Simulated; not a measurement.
# Sb_C in SiC (F-43m), charge 0, part 2 of 2

Wanted: the geometry of Sb_C at charge 0 in SiC (F-43m), and the states that it brings. We take a cell of 54 host atoms with 1 C taken out and 1 Sb put in.

Plane-wave PAW DFT, r2SCAN; relaxation and single points of a defect supercell.

So far: Starting point; Relaxing the atoms, r2SCAN.

### Step 2. Relaxing the atoms, r2SCAN (continued)

Level of this step: plane-wave PAW DFT, r2SCAN; relaxation of all atoms of a defect supercell; PAW set soft_1.

The steps of the relaxation:

```tsv
step	energy less that of the first step (eV)	largest force component (eV/Å)
1	0.0000	17.6315
2	-11.8775	7.2429
3	-17.0509	1.2931
4	-17.0436	1.3991
5	-17.3329	0.0587
6	-17.3342	0.0162
```

Relaxation step 4 was tried and not accepted.

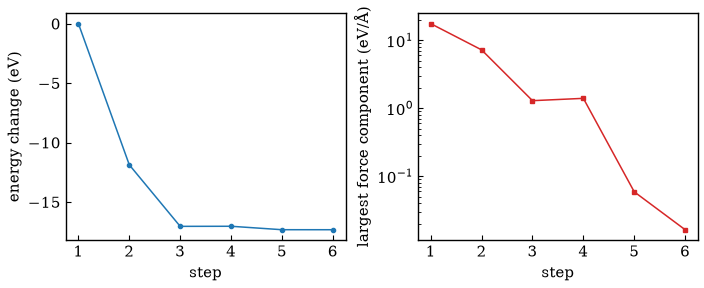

Energy and largest force along the relaxation.

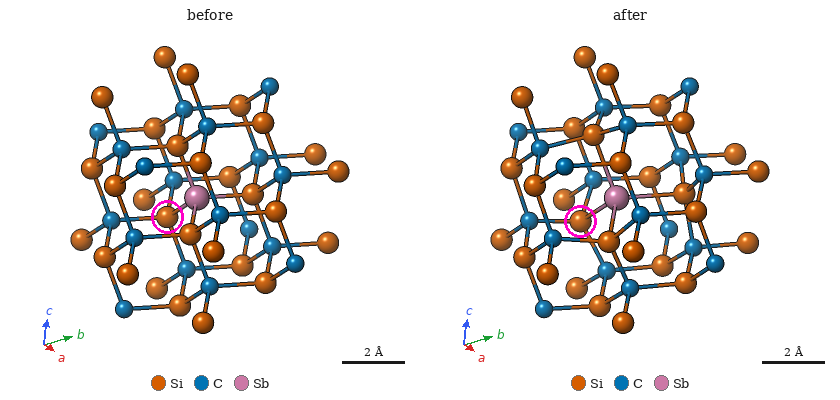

Before and after: the atoms that start within 5 Å of the centre. Si27, which moves most, is ringed if it is among them.

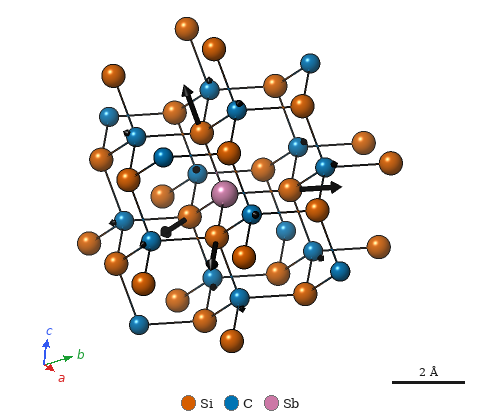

Displacements in the relaxation from the typed sites near the centre, exaggerated, the mean shift taken out; the longest in the cell stands for 0.41 Å.

The atoms that moved most (Å, from the sites as typed, ahead of the random displacement, the mean shift of all atoms taken out):

```tsv
atom	dx	dy	dz	length
Si27	-0.239	-0.239	-0.239	0.414
Si29	0.226	0.226	-0.224	0.391
Si45	-0.224	0.226	0.226	0.390
Si33	0.225	-0.224	0.226	0.390
C22	-0.045	0.015	-0.045	0.066
C10	0.015	-0.045	-0.045	0.066
C26	-0.045	-0.045	0.015	0.065
C30	0.044	0.044	0.011	0.064
```

The largest force component ends at 0.0162 eV/Å, within the tolerance of 0.02 eV/Å. The energy fell by 17.33 eV, counted from the randomly displaced start.

Neighbours of Sb28 at the end:

```tsv
atom	distance (Å)
Si33	2.282
Si45	2.282
Si29	2.282
Si27	2.286
C26	3.132
C22	3.132
C10	3.132
C24	3.142
C12	3.142
C40	3.142
C16	3.142
C44	3.142
C32	3.143
C34	3.155
C46	3.155
C30	3.156
```

### Step 3. Single point

This run also reports how far each state near the gap is spread, and the spin density at the nuclei.

Contents of q0_M1.point/input.yaml:

```yaml
crystal:
  checkpoint: "../q0_M1.relax.run"
  host: checkpoint
basis:
  ecutwfc: 500
  xc_grid: 2
hamiltonian:
  xc: r2scan
  pseudopotentials: { kind: paw, paw: { folder: soft_1 } }
kpoints:
  mp_grid: { grid: [2, 2, 2], shift: [0.5, 0.5, 0.5] }
magnetization:
  spin_polarized: true
  initial_magnetization: 1
  spin_locking: { lock_magnetization: hard }
scf:
  occupations: { method: fixed }
  max_iter: 80
output:
  forces: true
  eigenvalues: true
  charged_corrections:
    epsilon: 7.06
    static_epsilon: 10.43
    defect_position: [0.416667, 0.416667, 0.416667]
  eigenstates: { localisation: true }
  populations: true
  efg: {}
checkpoint:
  read: "../q0_M1.relax.run"
  write: "../q0_M1.point.run"
  compress: false
  write_wavefunctions: false
  write_every: 100000
```

Started as:

```bash
$ dft run input.yaml --threads 4 --pin off --max-ram 7536MiB --backend cpu --events-out ev --progress --plain --runs-dir out
```

Numbers of over 12 decimals in the logs are rounded to 6 here.

Log:

```text
[...]
crystal.checkpoint: the structure is that of <dir>, a `relax` run, at its step 6: its result, under r2scan at a charge of 0 e; 54 atoms read, 0 with a starting moment; crystal.structure_sha256 for this input is
Sb: output.efg is read without spin–orbit coupling, which moves field gradients at and beside such atoms by some per cent and up to a factor of two; PAW files take it under magnetization.noncollinear and magnetization.spin_orbit
[...]
Crystal: 54 atoms, lattice volume = 558.142 Å³
Basis set: ecut = 500 eV, 14163 PW (Γ), exchange–correlation on 144×144×144 points (8 copies of the dense FFT grid, shifted against one another)
Bands: 168, of which v1, the nominal top of the filled ones, is band 114 counted from 1 (113 counted from 0)
Symmetry: 1 space group operations
[...]
k-points: 4 of 8 (time reversal used)
[...]
Stability of the state it starts from, as read at its close in the collinear treatment: not read, because the mixer in use, unlike msr1, does not test its closes by its own steps (another_mixer); its run was given moments
Starting moments: Σ|m| = 1 μB on 54 of 54 sites; this step starts from the density that it was given
[...]
SCF iter   1: F=—  HF=-30304.826200 eV  |F-HF|=—  |Δ(HF+E_count)|=         —  Δρ=4.82e-7 (↑4.82e-7 ↓4.67e-7)  dr2=4.19e-9  dr2_τ=1.37e-11  dr2_m=4.40e-12  M=1.000 μB ∫|m|=1.063 μB  β_m=1.20  ethr=5.84e-12  ⟨swp⟩=3.5  Hψ=3170  notcnv=0
[...]
SCF iter   2: F=-30304.826200 eV  HF=-30304.826200 eV  |F-HF|=1.32e-9  |Δ(HF+E_count)|=   1.11e-9  Δρ=3.72e-7 (↑3.72e-7 ↓3.63e-7)  dr2=2.55e-9  dr2_τ=7.78e-12  dr2_m=7.24e-13  M=1.000 μB ∫|m|=1.063 μB  ethr=1.85e-12  ⟨swp⟩=2.0  Hψ=1901  notcnv=0
SCF 1 converged in 2 iterations: F = -30304.826200 eV  dr2 = 2.55e-9
[...]
this state was not tested for a lower state beside it, because the mixer in use, unlike msr1, does not test its closes by its own steps (another_mixer; see scf.mixing.algorithm and scf.lower_state_search)
SCF converged after 2 iterations
Magnetization: 1.0000 μB (114.0000 up, 113.0000 down)
Absolute magnetization: 1.0645 μB (∫|ρ↑−ρ↓|, with the PAW one-centre terms)
[...]
Per-site moments (μB) at R_I (Å): [(0.00347073, 0.777875), (0.00535961, 0.778627), (0.00410196, 0.758726), [... 51 left out ...]
Free energy (F): -30304.826200 eV
[...]
Internal energy: -30304.826200 eV  (E = F + TS)
E sigma→0 (E₀):  -30304.826200 eV
Fermi energy:    12.023771 (↑ 12.089181, ↓ 10.483725) eV
[...]
--- Forces (eV/Å), atoms counted from 1 ---
  atom   1  Si    -0.00496817    -0.00430214    -0.00690171
  atom   2  C     -0.00153686    -0.00289206    -0.00423661
  [... 7 atoms left out ...]
  atom  10  C      0.00282323     0.00071532     0.00096451
  [... 1 atom left out ...]
  atom  12  C     -0.00111681     0.00227255    -0.00119302
  [... 3 atoms left out ...]
  atom  16  C     -0.00379037    -0.00086077    -0.00077189
  [... 10 atoms left out ...]
  atom  27  Si    -0.00253246    -0.00609580    -0.00630481
  atom  28  Sb     0.00385718     0.00483614     0.00152213
  atom  29  Si    -0.00610431    -0.00306415     0.01629128
  [... 2 atoms left out ...]
  atom  32  C      0.00336628    -0.00320718     0.00042893
  atom  33  Si     0.00763879     0.01518955    -0.00310661
  atom  34  C     -0.00271451    -0.00605302    -0.00431637
  [... 10 atoms left out ...]
  atom  45  Si     0.00731059    -0.00780288    -0.00359646
  [... 9 atoms left out ...]
  max |Σ_I F_I| component: 3.42e-3 eV/Å
--- PAW observables at the nuclei: V_zz in 10²¹ V/m², potentials from the cell's mean, atoms counted from 1 ---
  [... 18 lines on atoms farther from the defect left out ...]
  atom  10  C  V_zz =    -1.047028   η = 0.8366   by run symmetry: allowed
            electrostatic potential = -419.298617 V   contact ρ = 865.642275 e/Å³   contact ρ_s (e/Å³): all electrons +0.168096, valence +0.158399
  [... 2 lines on atoms farther from the defect left out ...]
  atom  12  C  V_zz =    -1.127876   η = 0.7147   by run symmetry: allowed
[...]
atom  16  C  V_zz =    -1.127573   η = 0.7125   by run symmetry: allowed
[...]
atom  27  Si V_zz =    +1.226995   η = 0.0055   by run symmetry: allowed
[...]
atom  28  Sb V_zz =    +0.299883   η = 0.0273   by run symmetry: allowed
[...]
atom  29  Si V_zz =    +1.139429   η = 0.0177   by run symmetry: allowed
[...]
atom  32  C  V_zz =    -1.126332   η = 0.7125   by run symmetry: allowed
[...]
atom  33  Si V_zz =    +1.136845   η = 0.0305   by run symmetry: allowed
[...]
atom  34  C  V_zz =    -1.026871   η = 0.8320   by run symmetry: allowed
[...]
atom  45  Si V_zz =    +1.139700   η = 0.0105   by run symmetry: allowed
[...]
--- Band table (eV; the first three rows and the last of 8) ---
[...]
[... further k-points left out ...]
--- Löwdin populations: 54 sites ---
  site symbol       q [e]    m [muB]
     0     Si      2.9542     0.0183
     1      C      4.9811     0.0118
  [... 7 atoms left out ...]
     9      C      4.9812     0.0098
  [... 1 atom left out ...]
    11      C      4.9799     0.0036
  [... 3 atoms left out ...]
    15      C      4.9798     0.0036
  [... 10 atoms left out ...]
    26     Si      3.1993     0.0591
    27     Sb     14.6267     0.0155
    28     Si      3.1961     0.0392
  [... 2 atoms left out ...]
    31      C      4.9799     0.0036
    32     Si      3.1962     0.0390
    33      C      4.9811     0.0089
  [... 10 atoms left out ...]
    44     Si      3.1960     0.0391
  [... 9 atoms left out ...]
  spilling = 0.010559 (of n_electrons = 227.000000)
```

Run time: 55 s. Hardware: 4 threads of Intel Xeon Platinum 8259CL at 2.50GHz (Skylake/Cascade Lake), shared host; peak memory 2.9 GiB; 3.4 min of CPU time.

From eigenstates.tsv, first k-point; energies on the run's zero. The participation number counts the atoms that a state is spread over, of 54; bands count from 0.

```tsv
spin	band	energy (eV)	occupation	participation	largest share on	share
down	107	9.082	1.00	36.7	C42	0.05
down	108	9.499	1.00	30.4	C6	0.05
down	109	9.499	1.00	30.4	C14	0.05
down	110	9.932	1.00	11.4	Sb28	0.21
down	111	10.483	1.00	11.9	Sb28	0.19
down	112	10.484	1.00	11.9	Sb28	0.19
down	113	12.362	0.00	42.4	Si27	0.07
down	114	12.602	0.00	45.3	Si29	0.05
down	115	12.602	0.00	45.3	Si3	0.05
down	116	13.336	0.00	46.5	Si27	0.04
down	117	13.435	0.00	46.5	Si33	0.04
up	108	9.489	1.00	30.4	C6	0.05
up	109	9.489	1.00	30.4	C14	0.05
up	110	9.904	1.00	11.6	Sb28	0.20
up	111	10.469	1.00	12.1	Sb28	0.19
up	112	10.469	1.00	12.0	Sb28	0.19
up	113	12.089	1.00	38.0	Si27	0.08
up	114	12.467	0.00	42.9	Si29	0.06
up	115	12.468	0.00	43.0	Si3	0.05
up	116	13.162	0.00	42.8	Si27	0.06
up	117	13.351	0.00	45.9	Si33	0.04
up	118	13.351	0.00	45.9	Si45	0.04
```

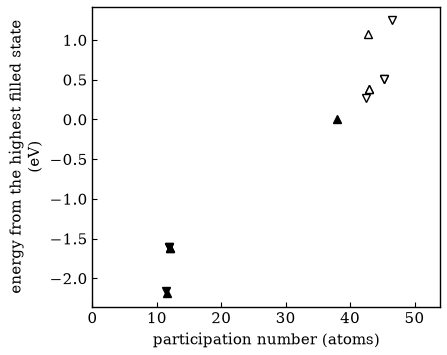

States next to the filling edge at the first k-point: energy against spread. Filled marks are occupied, open marks empty; triangles up and down are the spins.

Löwdin populations of the atoms near the centre, and their excess over far atoms of the same element, which can also hold differences between inequivalent host sites (the log counts sites from 0):

```tsv
atom	distance from the centre (Å)	electrons	excess
Sb28	0.02	14.627	-
Si33	2.27	3.196	0.246
Si29	2.28	3.196	0.246
Si45	2.28	3.196	0.246
Si27	2.30	3.199	0.249
C16	3.14	4.980	0.005
C32	3.14	4.980	0.005
C34	3.14	4.981	0.006
```

The atoms' spheres hold 0.19 of the 1 μB, none over 0.02 μB.

Isotropic hyperfine couplings from the contact spin densities (Fermi contact term with core polarisation, no dipolar part), the largest:

```tsv
atom	isotope	distance from the centre (Å)	contact spin density (e/Å³)	A (MHz)
Sb28	121Sb	0.02	3.52	561.4
Si27	29Si	2.30	0.239	-31.5
C26	13C	3.14	0.168	28.0
C10	13C	3.14	0.168	28.0
C22	13C	3.15	0.168	28.0
C2	13C	5.33	0.164	27.3
C30	13C	3.14	0.162	27.0
C34	13C	3.14	0.162	27.0
C46	13C	3.14	0.162	27.0
C6	13C	4.36	0.148	24.6
```

### Step 4. A twin run

The first relaxation is repeated from another random start, with a change in its input.

Contents of q0_M1.try0/input.yaml:

```yaml
crystal:
  lattice:
    - [0.0, 2.17829624, 2.17829624]
    - [2.17829624, 0.0, 2.17829624]
    - [2.17829624, 2.17829624, 0.0]
  atoms:
    - { symbol: Si, position: [0.0, 0.0, 0.0] }
    - { symbol: C, position: [0.25, 0.25, 0.25] }
  supercell: [3, 3, 3]
  defects: [{ substitution: { at: 27, symbol: Sb } }]
basis:
  ecutwfc: 500
  xc_grid: 2
hamiltonian:
  xc: r2scan
  pseudopotentials: { kind: paw, paw: { folder: soft_1 } }
kpoints:
  mp_grid: { grid: [2, 2, 2], shift: [0.5, 0.5, 0.5] }
magnetization:
  spin_polarized: true
  initial_magnetization: 1
  spin_locking: { lock_magnetization: hard }
scf:
  occupations: { method: fermi_dirac, width: 0.2 }
  max_iter: 80
output:
  forces: true
  charged_corrections:
    epsilon: 7.06
    static_epsilon: 10.43
    defect_position: [0.416667, 0.416667, 0.416667]
relax:
  f_tol: 0.02
  max_steps: 40
  random_displacement: { amplitude: 0.05, seed: 3003 }
```

Log:

```text
[...]
band count auto-derived: 174 (N_el = 227.0; filled up to band 114; 168 by the electrons, moments and atoms)
[...]
Crystal: 54 atoms, lattice volume = 558.142 Å³
Basis set: ecut = 500 eV, 14163 PW (Γ), exchange–correlation on 144×144×144 points (8 copies of the dense FFT grid, shifted against one another)
Bands: 174, of which v1, the nominal top of the filled ones, is band 114 counted from 1 (113 counted from 0)
Symmetry: 1 space group operations
k-points: 4 of 8 (time reversal used)
[...]
Starting moments: Σ|m| = 1 μB on 54 of 54 sites
[...]
SCF iter   1: F=—  HF=-30323.663366 eV  |F-HF|=—  |Δ(HF+E_count)|=         —  Δρ=7.19e-2 (↑7.08e-2 ↓7.19e-2)  dr2=1.42e2  dr2_τ=3.70e0  dr2_m=5.13e-3  M=1.000 μB ∫|m|=1.000 μB  β_m=1.20  ethr=3.10e-3  ⟨swp⟩=8.2  Hψ=7622  notcnv=0  defer=6
[...]
spin=Collinear: Kerker preconditioning applied to the charge; magnetization (m = ρ↑ − ρ↓) channel mixes plain (no charge-response kernel on spin).
SCF iter   2: F=—  HF=-30300.257369 eV  |F-HF|=—  |Δ(HF+E_count)|=    2.34e1  Δρ=4.64e-2 (↑4.63e-2 ↓4.64e-2)  dr2=5.91e1  dr2_τ=1.61e-1  dr2_m=9.58e-5  M=1.000 μB ∫|m|=1.016 μB  β_m=1.20  ethr=3.10e-3  ⟨swp⟩=3.0  Hψ=3075  notcnv=0  defer=162  κ⁻¹=1.0e0(r=1)
[...]
SCF iter  13: F=-30288.595001 eV  HF=-30288.595001 eV  |F-HF|=2.89e-7  |Δ(HF+E_count)|=   3.49e-6  Δρ=1.40e-5 (↑1.40e-5 ↓1.36e-5)  dr2=2.92e-6  dr2_τ=2.16e-8  dr2_m=1.02e-8  M=1.000 μB ∫|m|=1.035 μB  ethr=3.70e-9  ⟨swp⟩=3.5  Hψ=3249  notcnv=0
[...]
[... 3 atoms left out ...]
  atom  16  C      0.01044446    -0.00500060     0.00539758
  [... 10 atoms left out ...]
  atom  27  Si    -0.00941918    -0.00734596    -0.00508755
  atom  28  Sb     0.00540447     0.00432580    -0.00728575
  atom  29  Si    -0.00078826    -0.00088677     0.00138546
  atom  30  C      0.00537185     0.00409056     0.00315832
  [... 2 atoms left out ...]
  atom  33  Si     0.00224076    -0.00461559     0.00672878
  atom  34  C      0.00376981     0.00148856     0.00702419
  [... 10 atoms left out ...]
  atom  45  Si    -0.00143553     0.00203723     0.00920683
  atom  46  C      0.00289565     0.00534966     0.00309028
  [... 8 atoms left out ...]
  max |Σ_I F_I| component: 2.85e-3 eV/Å
--- Band table (eV; the first three rows and the last of 8) ---
[...]
[... further k-points left out ...]
--- Relaxed structure (6 steps of the walk, 6 accepted, 0 SCFs on fresh bases) ---
  F+E_penalty+E_count = -30304.90734262 eV   max|allowed force component| = 1.441e-2 eV/Å
  atoms:
    - { symbol: Si, position: [0.000201, 0.000622, -0.000724] }
    - { symbol: C, position: [0.083525, 0.083943, 0.082593] }
    [... 9 atoms left out ...]
    - { symbol: C, position: [0.076076, 0.418187, 0.755091] }
    [... 3 atoms left out ...]
    - { symbol: C, position: [0.076055, 0.756439, 0.416848] }
    [... 10 atoms left out ...]
    - { symbol: Si, position: [0.315957, 0.316397, 0.315077] }
    - { symbol: Sb, position: [0.416825, 0.417254, 0.415809] }
    - { symbol: Si, position: [0.316133, 0.316555, 0.718244] }
    - { symbol: C, position: [0.417781, 0.418197, 0.755053] }
    [... 2 atoms left out ...]
    - { symbol: Si, position: [0.316107, 0.719627, 0.315204] }
    - { symbol: C, position: [0.417765, 0.756411, 0.416860] }
    [... 10 atoms left out ...]
    - { symbol: Si, position: [0.719195, 0.316523, 0.315206] }
    - { symbol: C, position: [0.755978, 0.418203, 0.416850] }
    [... 8 atoms left out ...]
[key lines of the parts left out:]
SCF converged after 2 iterations
Magnetization: 1.0000 μB (114.0000 up, 113.0000 down)
Free energy (F): -30304.907343 eV
Fermi energy:    12.049946 (↑ 12.242875, ↓ 11.232911) eV
```

Elapsed: 7.4 min, on 4 threads; peak memory 3.1 GiB.

The run converged with other settings, drawn as a test and not checked for convergence; the results below rest on the first set.

What was changed: wide smearing.

Its energy stands 0.081 eV below that of the sound run, in free energy, which holds the smearing's entropy term.

From the caveats of place-levels on the r2SCAN run of this state at a 2×2×2 shifted mesh, each cut to its opening words:

- charge 0 (1 μB): a band-filling correction moves a carrier to the host's band edge, which changes its energy by -0.032 eV
- charge 0 (1 μB): its alignment with the host at atomic sites is doubtful: the mean over the far sites moves by +0.1003 eV from their farther parts to their nearer, more than [...]
- charge 0 (1 μB): flagged: stability check not made

### Step 5. Outcome

| Property | Result |
| --- | --- |
| charge | 0 |
| total moment | 1.00 μB, locked in the input |
| energy gained in the first finished relaxation of this state as set up | 17.33 eV, from the randomly displaced start |
| largest displacement from the ideal sites | 0.41 Å |
| neighbours of Sb28 | Si 2.28, Si 2.28, Si 2.28, Si 2.29, C 3.13, C 3.13, C 3.13, C 3.14, C 3.14, C 3.14, C 3.14, C 3.14, C 3.14, C 3.16 Å |
| move of Sb28 off its site | 0.02 Å |
| states at the filling edge | highest filled above lowest empty |

In words: At charge 0 the cell relaxes by 17.33 eV from its start (a figure that depends in part on that start) in its first finished relaxation; after the last one (r2SCAN) atoms stand up to 0.41 Å from the ideal sites. place-levels (r2SCAN) holds charge 0 at 1 μB, and puts (+1/0) at 1.80 eV (with band filling) (no change of the lowest state) and (0/−1) at 1.77 eV (with band filling) (no change of the lowest state) above the valence top, with a gap of 1.71 eV. The energy fell by 17.334 eV from the randomly displaced start; against the sites as typed, Si27 ends farthest off, by 0.41 Å, once the mean shift is taken out. Under r2SCAN at a 2×2×2 shifted mesh, the highest filled level lies above the lowest empty one, over k-points or spin channels, which fixed occupations don't describe. Under r2SCAN at a 2×2×2 shifted mesh, the place-levels run that reads this state adds a band-filling term of -0.03 eV, which it does where it finds carriers beyond a band edge of the host. Under r2SCAN the spin or a carrier reads as spread out; as far as it is, those hyperfine couplings shrink as the cell grows and aren't those of a centre alone. What this leaves open: r2SCAN makes the gap too small and tends to spread out bound carriers; spin–orbit coupling, which can matter with heavy atoms, is left out.

[Logs are printed without paths, hosts, clocks, repeated set-up lines and the standing remarks that a program may print on its own settings, such as how far it seeks lower states.]

[Hosts, paths, dates, database ids (printed as entryN), source tags and the programs' standing remarks are cut or masked in the printed files.]

[A defect's name tells the site on which it was built; relaxed atoms can leave that site.]

[For some hosts the program warned that the k-mesh of the response run may be too coarse for force constants and the static dielectric constant; such warnings are not shown here.]
